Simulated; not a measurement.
## Pt_Si in Si3N4 (P6_3/m): charge-transition levels and formation energies

Charge states of Pt_Si in Si3N4 (P6_3/m), set against the band edges. Model: a cell of 126 host atoms with 1 Si taken out and 1 Pt put in.

Method: place-levels on PBEsol runs: charge-transition levels and formation energies with image-charge correction and potential alignment at the atomic sites; PAW set soft_1.

## 1. The structure

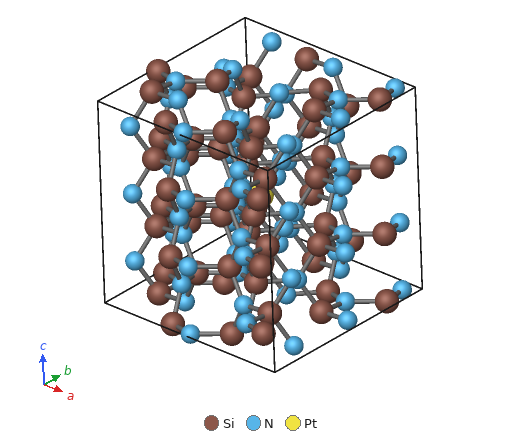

The starting structure, seen slightly off an axis (silicon brown, nitrogen blue, platinum yellow). Some periodic images of atoms are drawn too.

The cell holds 126 atoms: 53 Si, 72 N and 1 Pt. Its edges and angles: a = 13.206 Å, b = 13.206 Å, c = 8.731 Å, α = 90.0°, β = 90.0°, γ = 120.0°. It derives from Si3N4 (space group P6_3/m). Nearest the centre at fractional (0.353, 0.473, 0.583): Pt44 at 0.00 Å, N62 at 1.73 Å, N113 at 1.74 Å, N71 at 1.74 Å, N67 at 1.74 Å, Si86 at 2.91 Å, Si2 at 2.91 Å, Si56 at 3.00 Å.

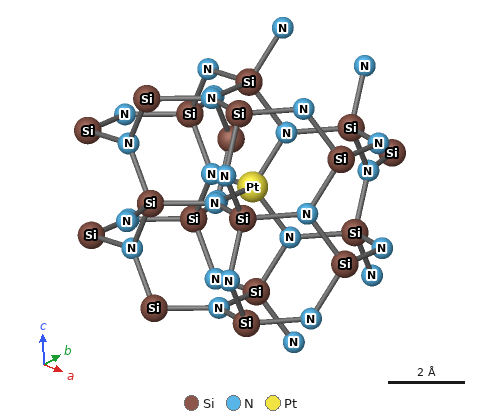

The atoms within 5 Å of the centre.

Known beforehand: the electronic dielectric constant, (4.29, 4.29, 4.37), and the static one, (8.29, 8.29, 8.25), from a response run on this crystal (DFPT, PBEsol) at that run's own cell.

The cell's shortest repeat is 8.7 Å.

## 2. Charge states

Levels follow from differences of total energies between charge states, each relaxed by itself.

Each atom starts 0.05 Å or so off its site in a random direction: a symmetric start keeps its symmetry, and would miss off-centre moves and Jahn–Teller distortions. Forces are taken at one point at (¼, ¼, ¼). The cell holds 2 electrons more than the neutral one, with a uniform background that keeps it neutral on the whole.

The sampling was tested on the host first: at the k-points planned (1x1x1 shifted 0.25 0.25 0.25) its energy lies 0.000 eV an atom from the dense-mesh value, under the bound of 0.02 eV set for this test; that bounds the host's error, not the defect's.

One state's input; the others differ in charge, spin, start and seed, and in occupations where the table says so.

qm2.relax/input.yaml reads:

```yaml
crystal:
  lattice:
    - [11.43668588, 6.60297367, 0.0]
    - [-11.43668588, 6.60297367, 0.0]
    - [0.0, 0.0, 2.91025578]
  atoms:
    - { symbol: Si, position: [0.01950046, 0.80655545, 0.75] }
    - { symbol: Si, position: [0.3528338, 0.47322211, 0.75] }
    - { symbol: Si, position: [0.68616713, 0.13988878, 0.75] }
    - { symbol: Si, position: [0.21294502, 0.01950046, 0.25] }
    - { symbol: Si, position: [0.54627835, 0.68616713, 0.25] }
    - { symbol: Si, position: [0.87961168, 0.3528338, 0.25] }
    - { symbol: Si, position: [0.13988878, 0.45372165, 0.25] }
    - { symbol: Si, position: [0.47322211, 0.12038832, 0.25] }
    - { symbol: Si, position: [0.80655545, 0.78705498, 0.25] }
    - { symbol: Si, position: [0.19344455, 0.21294502, 0.75] }
    - { symbol: Si, position: [0.52677789, 0.87961168, 0.75] }
    - { symbol: Si, position: [0.86011122, 0.54627835, 0.75] }
    - { symbol: Si, position: [0.12038832, 0.6471662, 0.75] }
    - { symbol: Si, position: [0.45372165, 0.31383287, 0.75] }
    - { symbol: Si, position: [0.78705498, 0.98049954, 0.75] }
    - { symbol: Si, position: [0.31383287, 0.86011122, 0.25] }
    - { symbol: Si, position: [0.6471662, 0.52677789, 0.25] }
    - { symbol: Si, position: [0.98049954, 0.19344455, 0.25] }
    - { symbol: "N", position: [0.0, 0.66666667, 0.75] }
    - { symbol: "N", position: [0.33333333, 0.33333333, 0.75] }
    - { symbol: "N", position: [0.66666667, 0.0, 0.75] }
    - { symbol: "N", position: [0.0, 0.33333333, 0.25] }
    - { symbol: "N", position: [0.33333333, 0.0, 0.25] }
    - { symbol: "N", position: [0.66666667, 0.66666667, 0.25] }
    - { symbol: "N", position: [0.21345843, 0.45653274, 0.75] }
    - { symbol: "N", position: [0.54679176, 0.12319941, 0.75] }
    - { symbol: "N", position: [0.8801251, 0.78986608, 0.75] }
    - { symbol: "N", position: [0.09025902, 0.8801251, 0.25] }
    - { symbol: "N", position: [0.42359235, 0.54679176, 0.25] }
    - { symbol: "N", position: [0.75692569, 0.21345843, 0.25] }
    - { symbol: "N", position: [0.12319941, 0.57640765, 0.25] }
    - { symbol: "N", position: [0.45653274, 0.24307431, 0.25] }
    - { symbol: "N", position: [0.78986608, 0.90974098, 0.25] }
    - { symbol: "N", position: [0.21013392, 0.09025902, 0.75] }
    - { symbol: "N", position: [0.54346726, 0.75692569, 0.75] }
    - { symbol: "N", position: [0.87680059, 0.42359235, 0.75] }
    - { symbol: "N", position: [0.1198749, 0.21013392, 0.25] }
    - { symbol: "N", position: [0.45320824, 0.87680059, 0.25] }
    - { symbol: "N", position: [0.78654157, 0.54346726, 0.25] }
    - { symbol: "N", position: [0.24307431, 0.78654157, 0.75] }
    - { symbol: "N", position: [0.57640765, 0.45320824, 0.75] }
    - { symbol: "N", position: [0.90974098, 0.1198749, 0.75] }
  supercell: [1, 1, 3]
  defects: [{ substitution: { at: 43, symbol: Pt } }]
total_charge: -2
basis:
  ecutwfc: 420
  xc_grid: 2
hamiltonian:
  xc: pbesol
  pseudopotentials: { kind: paw, paw: { folder: soft_1 }, xc_functional: pbe }
kpoints:
  mp_grid: { grid: [1, 1, 1], shift: [0.25, 0.25, 0.25] }
scf:
  occupations: { method: fixed }
  max_iter: 80
output:
  forces: true
  charged_corrections: { epsilon: [4.29, 4.29, 4.37], static_epsilon: [8.29, 8.29, 8.25] }
relax:
  f_tol: 0.02
  max_steps: 80
  random_displacement: { amplitude: 0.05, seed: 7478 }
checkpoint:
  write: "../qm2.relax.run"
  compress: false
  write_wavefunctions: true
  write_every: 100000
```

Command:

```console
> dft run input.yaml --threads 4 --pin off --max-ram 15073MiB --backend cpu --events-out ev --progress --plain --runs-dir out
```

The relaxed structure is kept and the sampling changed to a 2×2×2 shifted mesh.

The run of this state that the levels use, under PBEsol:

qm2.point/input.yaml reads:

```yaml
crystal:
  checkpoint: "../qm2.relax.run"
  host: checkpoint
total_charge: -2
basis:
  ecutwfc: 420
  xc_grid: 2
hamiltonian:
  xc: pbesol
  pseudopotentials: { kind: paw, paw: { folder: soft_1 }, xc_functional: pbe }
kpoints:
  mp_grid: { grid: [2, 2, 2], shift: [0.5, 0.5, 0.5] }
scf:
  occupations: { method: fermi_dirac, width: 0.01 }
  max_iter: 80
output:
  forces: true
  eigenvalues: true
  charged_corrections:
    epsilon: [4.29, 4.29, 4.37]
    static_epsilon: [8.29, 8.29, 8.25]
    defect_position: [0.352834, 0.473222, 0.583333]
  eigenstates: { localisation: true }
  populations: true
  band_densities: [{ bands: [v1, v1] }, { bands: [c1, c1] }]
  write_density: true
  write_potential: true
  volumetric_format: npy
checkpoint:
  read: "../qm2.relax.run"
  write: "../qm2.point.run"
  compress: false
  write_wavefunctions: false
  write_every: 100000
```

Relaxations under PBEsol at one point at (¼, ¼, ¼); times on 4 threads of Arm Neoverse V1, shared host:

```csv
charge,moment (μB),occupations,outcome,steps,largest displacement against the far atoms (Å),time
−2,0,fixed,converged,16,0.71,8.7 min
−1,1,fixed,converged,17,0.50,24 min
0,0,fixed,converged,11,0.42,6.1 min
0,2,fixed,converged,15,0.41,17 min
+1,1,fixed,converged,11,0.34,15 min
+1,3,fixed,converged,14,0.34,16 min
−2,2,fixed,converged,16,0.71,18 min
```

Single points under PBEsol at a 2×2×2 shifted mesh; times on 4 threads of Arm Neoverse V1, shared host:

```csv
charge,moment (μB),occupations,outcome,time
−2,0,fermi-dirac,converged,4.5 min
−1,1,fermi-dirac,converged,8.9 min
0,0,fermi-dirac,converged,4.2 min
0,2,fermi-dirac,converged,9.8 min
+1,1,fermi-dirac,converged,9 min
+1,3,fermi-dirac,converged,10 min
−2,2,fermi-dirac,converged,8 min
```

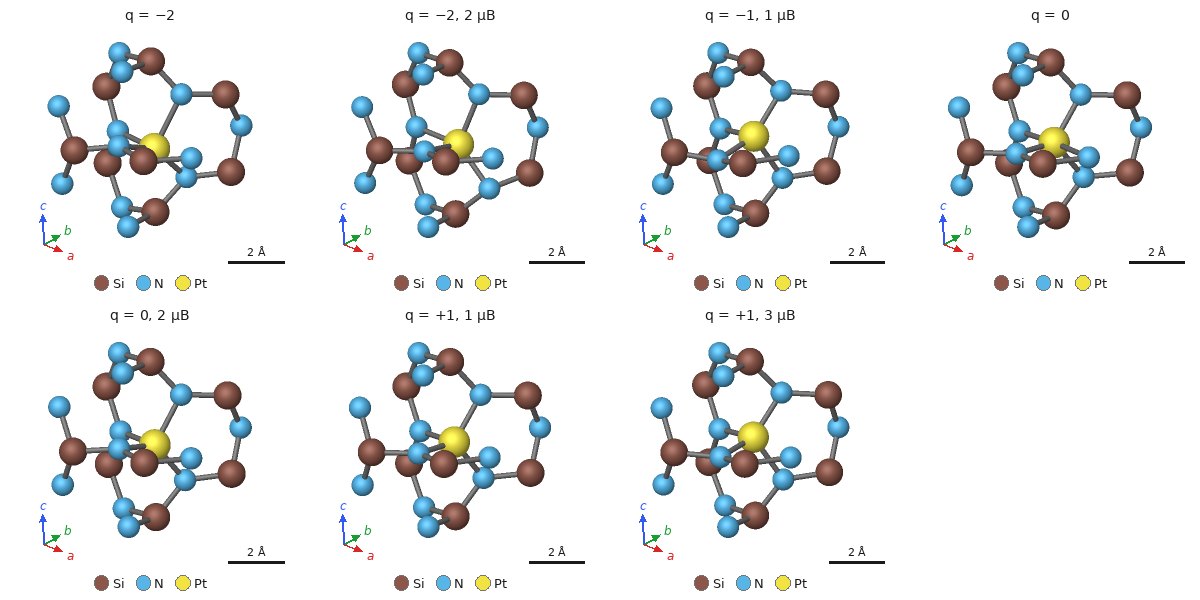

The structures near the centre after relaxation with PBEsol, by charge.

Distances (Å) from Pt44 to the nearest atoms after relaxation with PBEsol:

```csv
charge,moment (μB),1.,2.,3.,4.,5.,6.
−2,0,N 1.98,N 2.00,N 2.03,N 2.25,Si 2.50,N 2.84
−2,2,N 1.99,N 2.01,N 2.08,N 2.13,Si 2.62,Si 2.86
−1,1,N 1.96,N 2.00,N 2.06,N 2.11,N 2.53,Si 2.76
0,0,N 1.87,N 2.02,N 2.02,N 2.06,N 2.42,Si 2.74
0,2,N 1.91,N 1.96,N 2.00,N 2.06,N 2.64,Si 2.83
+1,1,N 1.85,N 1.98,N 1.98,N 2.01,N 2.49,Si 2.82
+1,3,N 1.91,N 1.94,N 1.96,N 2.03,N 2.78,Si 2.84
```

## 3. Levels against the band edges, PBEsol

A charged cell interacts with its images and the background, and its potential has another zero than the host's. place-levels removes the first by a point-charge model, screened by the static dielectric constant since the ions have relaxed around the charge, and the second by comparing potentials at atoms far from the defect.

The host is a run of the defect-free crystal in the same cutoffs, grids and k-points, so that basis and sampling errors cancel in part in the differences. Its band edges come from a run of the primitive cell that searches the zone for them. The host is run in a cell of 42 atoms on a matching mesh. Chemical potentials are energies per atom of Si (diamond) and Pt (fcc), run with the same functional and cutoff.

levels.point.yaml reads:

```yaml
host:
  run: host.point.run
  levels_from: { run: edges.point.run }
states: [qm2.point.run, qm1_M1.point.run, q0.point.run, q0_M2.point.run, qp1_M1.point.run, qp1_M3.point.run, qm2_M2.point.run]
geometry_from:
  qm2.point.run: qm2.relax.run
  qm1_M1.point.run: qm1_M1.relax.run
  q0.point.run: q0.relax.run
  q0_M2.point.run: q0_M2.relax.run
  qp1_M1.point.run: qp1_M1.relax.run
  qp1_M3.point.run: qp1_M3.relax.run
  qm2_M2.point.run: qm2_M2.relax.run
  host.point.run: host.relax.run
chemical_potentials:
  Si:
    energy: -621.49341
    dataset: <sha256 of the dataset>
  Pt:
    energy: -12385.388037
    dataset: "<sha256 of the dataset>"
epsilon: [4.29, 4.29, 4.37]
static_epsilon: [8.29, 8.29, 8.25]
vertical:
  - { from: qm2.point.run, to: qm2.point_neutral.run }
  - { from: qm1_M1.point.run, to: qm1_M1.point_neutral.run }
  - { from: qp1_M1.point.run, to: qp1_M1.point_neutral.run }
  - { from: qp1_M3.point.run, to: qp1_M3.point_neutral.run }
  - { from: qm2_M2.point.run, to: qm2_M2.point_neutral.run }
```

Command:

```console
> dft place-levels levels.point.yaml -- --threads 4 --pin off --max-ram 15073MiB
```

Numbers of over 12 decimals in the logs are rounded to 6 here.

Log:

```text
[... repeated set-up lines and file paths are left out, and long positions are rounded to six places ...]
(+1/0) 0.310 eV above the valence edge, 3.876 eV under the conduction edge
(0/-1) 1.508 eV above the valence edge, 2.678 eV under the conduction edge
(-1/-2) 2.335 eV above the valence edge, 1.851 eV under the conduction edge
formation energy of charge +1: +8.119 eV with the Fermi level at the valence edge
formation energy of charge 0: +8.429 eV with the Fermi level at the valence edge
formation energy of charge -1: +9.937 eV with the Fermi level at the valence edge
formation energy of charge -2: +12.272 eV with the Fermi level at the valence edge
vertical -2 to 0: no energy, since no alignment is typed
  the change from vertical[0].from (qm2.point.run) to vertical[0].to (qm2.point_neutral.run): by its potential at epsilon [4.29, 4.29, 4.37] it stands at 0.368 0.450 0.558, with an rms radius of about 3.1 Å (1.8 1.8 1.8 Å across the planes of the cell's [...]
vertical -1 to 0: no energy, since no alignment is typed
  the change from vertical[1].from (qm1_M1.point.run) to vertical[1].to (qm1_M1.point_neutral.run): by its spins about the atoms it stands at 0.379 0.472 0.554, with an rms radius of about 2.4 Å (1.2 1.4 1.5 Å across the planes of the cell's vectors); [...]
vertical +1 to 0: no energy, since no alignment is typed
  the change from vertical[2].from (qp1_M1.point.run) to vertical[2].to (qp1_M1.point_neutral.run): by its potential at epsilon [4.29, 4.29, 4.37] it stands at 0.374 0.478 0.583, with an rms radius of about 2.8 Å (1.6 1.8 1.4 Å across the planes of the cell's [...]
vertical +1 to 0: no energy, since no alignment is typed
  the change from vertical[3].from (qp1_M3.point.run) to vertical[3].to (qp1_M3.point_neutral.run): by its potential at epsilon [4.29, 4.29, 4.37] it stands at 0.376 0.471 0.566, with an rms radius of about 3.6 Å (2.1 2.0 2.1 Å across the planes of the cell's [...]
vertical -2 to 0: no energy, since no alignment is typed
  the change from vertical[4].from (qm2_M2.point.run) to vertical[4].to (qm2_M2.point_neutral.run): by its potential at epsilon [4.29, 4.29, 4.37] it stands at 0.363 0.482 0.553, with an rms radius of about 3.0 Å (1.9 1.8 1.4 Å across the planes of the cell's [...]
  edges by pbesol of host.levels_from (edges.point.run), its mesh sampled to repeats of 26.19 Å (the valence edge +0.130 eV and the conduction edge -0.336 eV from those of the host's own run), gap 4.186 eV; the host is sampled to repeats of 26.41 Å
  the defect's cells are sampled to repeats of 26.41 Å, like sampling
  charge +1: -72728.2863 eV with its correction of +0.373 eV, at epsilon [8.29, 8.29, 8.25], aligned at sites: +0.1545 eV, mean over 89 atomic sites at or beyond 4.37 Å from the defect at [0.3528, 0.4732, 0.5833], with +0.010526 for the charge's moments and [...]
  charge 0: +0.000 eV for its dipole among its images, +0.006 omitted
  charge -1: -72710.2240 eV with its correction of +0.017 eV, at epsilon [8.29, 8.29, 8.25], aligned at sites: +0.2011 eV, mean over 89 atomic sites at or beyond 4.37 Å from the defect at [0.3528, 0.4732, 0.5833], with +0.017572 for the charge's moments and [...]
  charge -2: -72699.7673 eV with its correction of +0.404 eV, at epsilon [8.29, 8.29, 8.25], aligned at sites: +0.2347 eV, mean over 89 atomic sites at or beyond 4.37 Å from the defect at [0.3528, 0.4732, 0.5833], with +0.033216 for the charge's moments and [...]
  charge +1: states[5] (qp1_M3.point.run) stands 0.787 eV higher, with a moment of 3.00 μB against 1.00
  charge 0: states[3] (q0_M2.point.run) stands 0.266 eV higher, with a moment of 2.00 μB against 0.00
  charge -2: states[6] (qm2_M2.point.run) stands 0.333 eV higher, with a moment of 2.00 μB against 0.00
  of states[1] (qm1_M1.point.run): it parts from the run at its places by a charge that spreads by about 1.5 Å along one vector (1.5 Å or more is wide), by the spins about the atoms, where the cell does not tell a trapped carrier from a band state. [...]
  of states[0] (qm2.point.run): it parts from the run at its places by a charge that spreads by about 1.8 Å along one vector (1.5 Å or more is wide), by its potential at epsilon [4.29, 4.29, 4.37], taken for that of held ions (one typed too small widens it), [...]
  of states[5] (qp1_M3.point.run): it parts from the run at its places by a charge that spreads by about 2.1 Å along one vector (1.5 Å or more is wide), by its potential at epsilon [4.29, 4.29, 4.37], taken for that of held ions (one typed too small widens [...]
  of states[6] (qm2_M2.point.run): it parts from the run that its charge is read beside by 2 carriers, of which the mean alone is read, by its potential at epsilon [4.29, 4.29, 4.37], taken for that of held ions (one typed too small widens it): that is [...]
  of vertical[0].from (qm2.point.run): it parts from the run at its places by a charge that spreads by about 1.8 Å along one vector (1.5 Å or more is wide), by its potential at epsilon [4.29, 4.29, 4.37], taken for that of held ions (one typed too small [...]
  vertical[0].to (qm2.point_neutral.run): levels filled in part (TS 0.022 eV): its energy is of no whole electron's
  of vertical[1].from (qm1_M1.point.run): stability_check_not_made; [...]
  of vertical[3].from (qp1_M3.point.run): its moments are held at its close (magnetization.spin_locking), by a field of 0.213 eV a Bohr magneton, and its energy and levels are of the state that this holds: a run that lets them go can end lower; [...]
  vertical[3].to (qp1_M3.point_neutral.run): levels filled in part (TS 0.010 eV): its energy is of no whole electron's
  of vertical[4].from (qm2_M2.point.run): stability_check_not_made; [...]
```

Elapsed: 1.2 s, on 4 threads of Arm Neoverse V1, shared host.

(Part 1 of 2 ends here.)

[Logs are printed without paths, hosts, clocks, repeated set-up lines and the standing remarks that a program may print on its own settings, such as how far it seeks lower states.]

[Hosts, paths, dates, database ids (printed as entryN), source tags and the programs' standing remarks are cut or masked in the printed files.]

[Where a table of states has a column of steps, it counts the stored structures, which are thinned; the runs took as many ionic steps or more.]

[A defect's name tells the site on which it was built; relaxed atoms can leave that site.]

[For some hosts the program warned that the k-mesh of the response run may be too coarse for force constants and the static dielectric constant; such warnings are not shown here.]
